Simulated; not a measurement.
# Zr_Al (0) in a 72-atom cell of AlN (P6_3mc), part 2 of 2

Aim: the structure, spin and electronic states of Zr_Al in AlN (P6_3mc) with charge 0. The model is a cell of 72 host atoms with 1 Al taken out and 1 Zr put in.

Plane-wave PAW DFT, r2SCAN; relaxation and single points of a defect supercell.

So far: Set-up; Relaxation, r2SCAN.

**2. Relaxation, r2SCAN (continued)**

Level of this step: plane-wave PAW DFT, r2SCAN; relaxation of all atoms of a defect supercell; PAW set soft_1.

Step by step:

| step | energy less that of the first step (eV) | largest force component (eV/Å) |
| --- | --- | --- |
| 1 | 0.0000 | 6.9462 |
| 2 | -3.5227 | 2.0799 |
| 3 | -4.2653 | 1.5468 |
| 4 | -4.4881 | 0.3544 |
| 5 | -4.5071 | 0.1117 |
| 6 | -4.4975 | 0.3902 |
| 7 | -4.5111 | 0.0539 |
| 8 | -4.5126 | 0.0400 |
| 9 | -4.5135 | 0.0172 |

Relaxation step 6 was tried and not accepted.

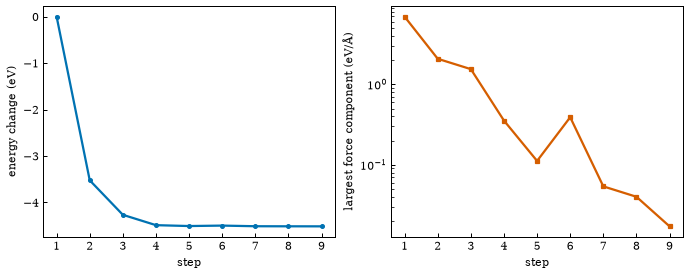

Energy and largest force along the relaxation.

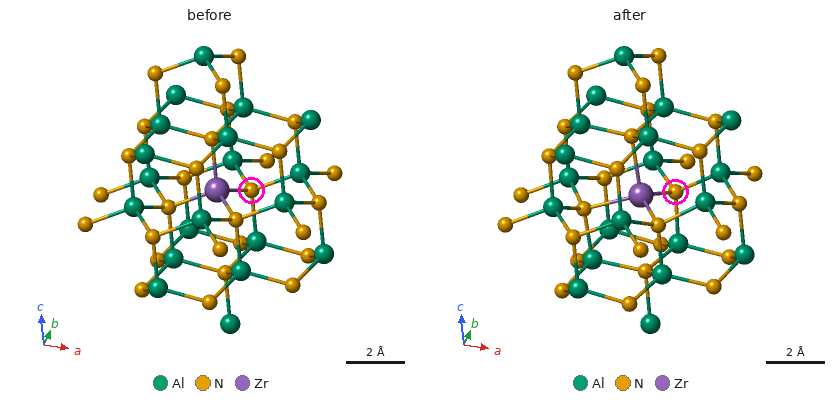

Before and after: the atoms that start within 5 Å of the centre. N43, which moves most, is ringed if it is among them.

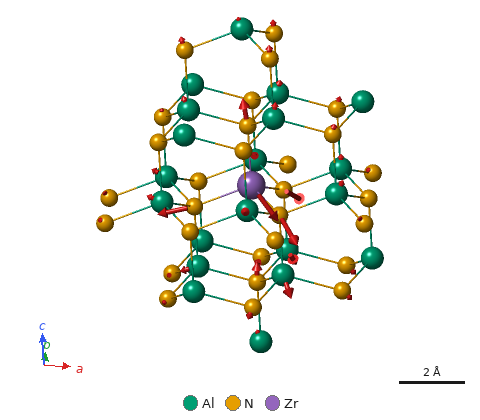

Displacements in the relaxation from the typed sites near the centre, exaggerated, the mean shift taken out; the longest in the cell stands for 0.25 Å.

The atoms that moved most (Å, from the sites as typed, ahead of the random displacement, the mean shift of all atoms taken out):

| atom | dx | dy | dz | length |
| --- | --- | --- | --- | --- |
| N43 | -0.031 | 0.221 | -0.116 | 0.251 |
| N35 | 0.182 | -0.129 | -0.112 | 0.250 |
| Zr34 | 0.104 | 0.043 | -0.167 | 0.202 |
| N11 | -0.163 | -0.082 | -0.034 | 0.186 |
| N40 | -0.008 | -0.015 | 0.131 | 0.132 |
| Al33 | 0.058 | -0.040 | -0.084 | 0.109 |
| Al41 | -0.008 | 0.070 | -0.080 | 0.106 |
| N36 | 0.005 | -0.001 | 0.085 | 0.085 |

The largest force component ends at 0.0172 eV/Å, within the tolerance of 0.02 eV/Å. The energy fell by 4.51 eV, counted from the randomly displaced start.

Neighbours of Zr34 at the end:

| atom | distance (Å) |
| --- | --- |
| N35 | 2.022 |
| N43 | 2.048 |
| N11 | 2.137 |
| N40 | 2.201 |
| N36 | 2.829 |
| Al33 | 3.003 |
| Al41 | 3.015 |
| Al58 | 3.025 |
| Al66 | 3.028 |
| Al9 | 3.050 |

**3. Levels and charges at this geometry**

Defect states can disperse in a cell of this size, so the energy is taken again at a 2×2×2 shifted mesh, on the relaxed structure. This run also reports how far each state near the gap is spread, and the spin density at the nuclei.

The sampling is now a 2×2×2 shifted mesh.

q0_M1.point/input.yaml reads:

```yaml
crystal:
  checkpoint: "../q0_M1.relax.run"
  host: checkpoint
basis:
  ecutwfc: 500
  xc_grid: 2
hamiltonian:
  xc: r2scan
  pseudopotentials: { kind: paw, paw: { folder: soft_1 } }
kpoints:
  mp_grid: { grid: [2, 2, 2], shift: [0.5, 0.5, 0.5] }
magnetization:
  spin_polarized: true
  initial_magnetization: 1
  spin_locking: { lock_magnetization: hard }
scf:
  occupations: { method: fermi_dirac, width: 0.01 }
  max_iter: 80
output:
  forces: true
  eigenvalues: true
  charged_corrections:
    epsilon: [4.49, 4.49, 4.72]
    static_epsilon: [8.15, 8.15, 9.65]
    defect_position: [0.444444, 0.555556, 0.499602]
  eigenstates: { localisation: true }
  populations: true
  efg: {}
checkpoint:
  read: "../q0_M1.relax.run"
  write: "../q0_M1.point.run"
  compress: false
  write_wavefunctions: false
  write_every: 100000
```

The run is started by

```bash
$ dft run input.yaml --threads 4 --pin off --max-ram 7536MiB --backend cpu --events-out ev --progress --plain --runs-dir out
```

Numbers of over 12 decimals in the logs are rounded to 6 here.

Log:

```text
[...]
crystal.checkpoint: the structure is that of <dir>, a `relax` run, at its step 9: its result, under r2scan at a charge of 0 e; 72 atoms read, 0 with a starting moment; crystal.structure_sha256 for this input is
Zr: output.efg is read without spin–orbit coupling, which moves field gradients at and beside such atoms by some per cent and up to a factor of two; PAW files take it under magnetization.noncollinear and magnetization.spin_orbit
[...]
Crystal: 72 atoms, lattice volume = 748.907 Å³
Basis set: ecut = 500 eV, 18913 PW (Γ), exchange–correlation on 144×144×150 points (8 copies of the dense FFT grid, shifted against one another)
Bands: 221, of which v1, the nominal top of the filled ones, is band 149 counted from 1 (148 counted from 0)
Symmetry: 1 space group operations
[...]
k-points: 4 of 8 (time reversal used)
[...]
Stability of the state it starts from, as read at its close in the collinear treatment: not read, because the mixer in use, unlike msr1, does not test its closes by its own steps (another_mixer); its run was given moments
Starting moments: Σ|m| = 1 μB on 72 of 72 sites; this step starts from the density that it was given
[...]
SCF iter  11: F=-37077.174171 eV  HF=-37077.174171 eV  |F-HF|=4.07e-10  |Δ(HF+E_count)|=  3.06e-10  Δρ=5.87e-7 (↑5.87e-7 ↓4.89e-7)  dr2=5.43e-9  dr2_τ=6.88e-11  dr2_m=2.31e-10  M=1.000 μB ∫|m|=1.103 μB  ethr=9.02e-12  ⟨swp⟩=3.0  Hψ=4174  notcnv=0
SCF 1 converged in 11 iterations: F = -37077.174171 eV  dr2 = 5.43e-9
[...]
this state was not tested for a lower state beside it, because the mixer in use, unlike msr1, does not test its closes by its own steps (another_mixer; see scf.mixing.algorithm and scf.lower_state_search)
SCF converged after 11 iterations
Magnetization: 1.0000 μB (149.0000 up, 148.0000 down)
Absolute magnetization: 1.1089 μB (∫|ρ↑−ρ↓|, with the PAW one-centre terms)
[...]
Per-site moments (μB) at R_I (Å): [(5.9344994649038425e-5, 0.775760), (0.00120768, 0.764462), (0.000273421, 0.778614), [... 69 left out ...]
Free energy (F): -37077.174171 eV
[...]
Internal energy: -37077.174171 eV  (E = F + TS)
E sigma→0 (E₀):  -37077.174171 eV
Fermi energy:    11.611742 (↑ 11.611742, ↓ 9.626439) eV
[...]
--- Forces (eV/Å), atoms counted from 1 ---
  atom   1  Al     0.02973111    -0.00353008    -0.03789359
  atom   2  Al    -0.01355356     0.01589496    -0.02118998
  [... 8 atoms left out ...]
  atom  11  N      0.04616809    -0.08085941     0.09247935
  [... 1 atom left out ...]
  atom  13  Al     0.02620478    -0.00228910    -0.01760793
  [... 20 atoms left out ...]
  atom  34  Zr    -0.14919935     0.15401332    -0.13089036
  atom  35  N      0.11521224    -0.07428394     0.05375434
  atom  36  N     -0.05073977     0.02941795     0.01040579
  atom  37  Al     0.01212619    -0.00470619    -0.03201086
  [... 2 atoms left out ...]
  atom  40  N     -0.02794040     0.01146480     0.04139507
  [... 2 atoms left out ...]
  atom  43  N      0.07277636    -0.06158064     0.05432196
  [... 1 atom left out ...]
  atom  45  Al     0.01376205    -0.02684353    -0.00749970
  [... 20 atoms left out ...]
  atom  66  Al     0.00585332     0.05099648    -0.02947443
  [... 6 atoms left out ...]
  max |Σ_I F_I| component: 1.50e-2 eV/Å
--- PAW observables at the nuclei: V_zz in 10²¹ V/m², potentials from the cell's mean, atoms counted from 1 ---
  [... 20 lines on atoms farther from the defect left out ...]
  atom  11  N  V_zz =    -1.641562   η = 0.3113   by run symmetry: allowed
            electrostatic potential = -517.267898 V   contact ρ = 1411.481290 e/Å³   contact ρ_s (e/Å³): all electrons +0.136718, valence +0.163641
  [... 2 lines on atoms farther from the defect left out ...]
  atom  13  Al V_zz =    -0.938910   η = 0.8470   by run symmetry: allowed
[...]
atom  34  Zr V_zz =    -6.677252   η = 0.9519   by run symmetry: allowed
[...]
atom  35  N  V_zz =    -2.748154   η = 0.0798   by run symmetry: allowed
[...]
atom  36  N  V_zz =    +1.030367   η = 0.1228   by run symmetry: allowed
[...]
atom  37  Al V_zz =    -0.656151   η = 0.5289   by run symmetry: allowed
[...]
atom  40  N  V_zz =    +1.012910   η = 0.2982   by run symmetry: allowed
[...]
atom  43  N  V_zz =    -2.387624   η = 0.1475   by run symmetry: allowed
[...]
atom  45  Al V_zz =    -0.693697   η = 0.7722   by run symmetry: allowed
[...]
atom  66  Al V_zz =    -0.717265   η = 0.2752   by run symmetry: allowed
[...]
--- Band table (eV; the first three rows and the last of 8) ---
[...]
[... further k-points left out ...]
--- Löwdin populations: 72 sites ---
  site symbol       q [e]    m [muB]
     0     Al      1.8614     0.0006
     1     Al      1.8807     0.0107
  [... 8 atoms left out ...]
    10      N      6.0111     0.0353
  [... 1 atom left out ...]
    12     Al      1.8781     0.0112
  [... 20 atoms left out ...]
    33     Zr     10.9283     0.6356
    34      N      5.9583    -0.0095
    35      N      6.0415     0.0002
    36     Al      1.8813     0.0053
  [... 2 atoms left out ...]
    39      N      5.9993     0.0149
  [... 2 atoms left out ...]
    42      N      5.9692    -0.0022
  [... 1 atom left out ...]
    44     Al      1.8821     0.0075
  [... 20 atoms left out ...]
    65     Al      1.9102     0.0568
  [... 6 atoms left out ...]
  spilling = 0.008316 (of n_electrons = 297.000000)
```

The job ended after 3 min (4 threads of Arm Neoverse V2, shared host; peak memory 4.7 GiB).

Under r2SCAN at a 2×2×2 shifted mesh the largest force component on this structure is 0.15 eV/Å, so it isn't at rest in these settings.

States next to the filling edge at the first k-point, on the run's own zero (eigenstates.tsv). The participation number counts the atoms that a state is spread over, of 72; bands count from 0.

| spin | band | energy (eV) | occupation | participation | largest share on | share |
| --- | --- | --- | --- | --- | --- | --- |
| down | 142 | 6.686 | 1.00 | 21.3 | N11 | 0.16 |
| down | 143 | 6.761 | 1.00 | 42.9 | N16 | 0.04 |
| down | 144 | 6.813 | 1.00 | 39.5 | N27 | 0.05 |
| down | 145 | 6.869 | 1.00 | 32.3 | N40 | 0.09 |
| down | 146 | 6.949 | 1.00 | 37.9 | N11 | 0.07 |
| down | 147 | 7.008 | 1.00 | 15.8 | N35 | 0.15 |
| down | 148 | 12.300 | 0.00 | 5.3 | Zr34 | 0.41 |
| down | 149 | 12.407 | 0.00 | 5.4 | Zr34 | 0.41 |
| down | 150 | 12.596 | 0.00 | 7.6 | Zr34 | 0.33 |
| down | 151 | 12.856 | 0.00 | 8.0 | Zr34 | 0.33 |
| down | 152 | 13.088 | 0.00 | 27.8 | Zr34 | 0.14 |
| up | 143 | 6.756 | 1.00 | 42.9 | N56 | 0.04 |
| up | 144 | 6.806 | 1.00 | 39.2 | N27 | 0.05 |
| up | 145 | 6.859 | 1.00 | 31.9 | N40 | 0.09 |
| up | 146 | 6.929 | 1.00 | 37.0 | N11 | 0.07 |
| up | 147 | 6.994 | 1.00 | 18.7 | N43 | 0.13 |
| up | 148 | 11.166 | 1.00 | 4.7 | Zr34 | 0.44 |
| up | 149 | 12.098 | 0.00 | 4.4 | Zr34 | 0.46 |
| up | 150 | 12.243 | 0.00 | 5.8 | Zr34 | 0.39 |
| up | 151 | 12.604 | 0.00 | 6.3 | Zr34 | 0.37 |
| up | 152 | 13.002 | 0.00 | 23.3 | Zr34 | 0.16 |
| up | 153 | 13.189 | 0.00 | 64.7 | N47 | 0.02 |

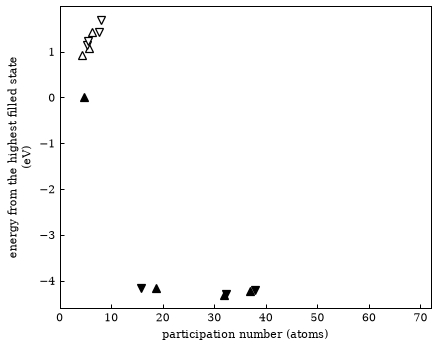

States next to the filling edge at the first k-point: energy against spread. Filled marks are occupied, open marks empty; triangles up and down are the spins.

Under r2SCAN at the first k-point of a 2×2×2 shifted mesh, the highest filled state is spin up, spread over 5 of 72 atoms, and the lowest empty one, 0.93 eV above it, is spin up, spread over 4 of 72 atoms.

Valence electrons by atom (Löwdin), nearest atoms first, with the excess over far atoms of the same element, which can also hold differences between inequivalent host sites (the log counts sites from 0):

| atom | distance from the centre (Å) | electrons | excess |
| --- | --- | --- | --- |
| Zr34 | 0.20 | 10.928 | - |
| N40 | 2.03 | 5.999 | -0.073 |
| N11 | 2.07 | 6.011 | -0.061 |
| N43 | 2.13 | 5.969 | -0.103 |
| N35 | 2.14 | 5.958 | -0.114 |
| N36 | 2.99 | 6.042 | -0.031 |
| Al45 | 3.09 | 1.882 | 0.020 |
| Al13 | 3.10 | 1.878 | 0.016 |

The largest moments in the atoms' spheres: Zr34 0.22, N11 0.02, N40 0.02, N67 0.01, N72 0.01, N64 0.01 μB.

Contact couplings A = (2/3) μ0 ge μB gN μN ρs / (2S h), for each element's most abundant magnetic isotope:

| atom | isotope | distance from the centre (Å) | contact spin density (e/Å³) | A (MHz) |
| --- | --- | --- | --- | --- |
| Al13 | 27Al | 3.10 | 0.189 | 32.6 |
| Zr34 | 91Zr | 0.20 | -0.367 | 22.7 |
| Al9 | 27Al | 3.11 | 0.0897 | 15.5 |
| Al41 | 27Al | 3.17 | 0.0775 | 13.4 |
| Al53 | 27Al | 5.36 | 0.0659 | 11.4 |
| Al61 | 27Al | 5.36 | 0.0582 | 10.0 |
| N67 | 14N | 3.64 | 0.164 | 7.9 |
| Al58 | 27Al | 3.13 | 0.0447 | 7.7 |
| Al33 | 27Al | 3.18 | 0.0438 | 7.6 |
| N11 | 14N | 2.07 | 0.137 | 6.5 |

From the caveats of place-levels on the r2SCAN run of this state at a 2×2×2 shifted mesh, each cut to its opening words:

- charge 0 (1 μB): its displacements don't fall off away from the defect: farther atoms stand 0.016 Å off the host's places
- charge 0 (1 μB): flagged: stability check not made

**4. What came out**

| Quantity | Value |
| --- | --- |
| charge | 0 |
| total moment | 1.00 μB, locked in the input |
| energy gained in the first finished relaxation of this state as set up | 4.51 eV, from the randomly displaced start |
| largest displacement from the ideal sites | 0.25 Å |
| neighbours of Zr34 | N 2.02, N 2.05, N 2.14, N 2.20, N 2.83, Al 3.00, Al 3.02, Al 3.03, Al 3.03, Al 3.05 Å |
| move of Zr34 off its site | 0.20 Å |
| highest filled state at the first k-point | spin up, spread over 5 of 72 atoms |
| lowest empty state at the first k-point | 0.93 eV above it, spin up, spread over 4 of 72 atoms |

At charge 0 the cell relaxes by 4.51 eV from its start (a figure that depends in part on that start) in its first finished relaxation; after the last one (r2SCAN) atoms stand up to 0.25 Å from the ideal sites; at the first k-point the highest filled state is spread over 5 of 72 atoms and the lowest empty one lies 0.93 eV above it. place-levels (r2SCAN) holds charge 0 at 1 μB, and puts (+1/0) at 4.14 eV and (0/−1) at 4.80 eV above the valence top, with a gap of 4.88 eV. The energy fell by 4.513 eV from the randomly displaced start; against the sites as typed, N43 ends farthest off, by 0.25 Å, once the mean shift is taken out. What this leaves open: r2SCAN makes the gap too small and tends to spread out bound carriers; force components of up to 0.15 eV/Å remain in a run at the final settings.

[Logs are printed without paths, hosts, clocks, repeated set-up lines and the standing remarks that a program may print on its own settings, such as how far it seeks lower states.]

[Hosts, paths, dates, database ids (printed as entryN), source tags and the programs' standing remarks are cut or masked in the printed files.]

[A defect's name tells the site on which it was built; relaxed atoms can leave that site.]

[For some hosts the program warned that the k-mesh of the response run may be too coarse for force constants and the static dielectric constant; such warnings are not shown here.]
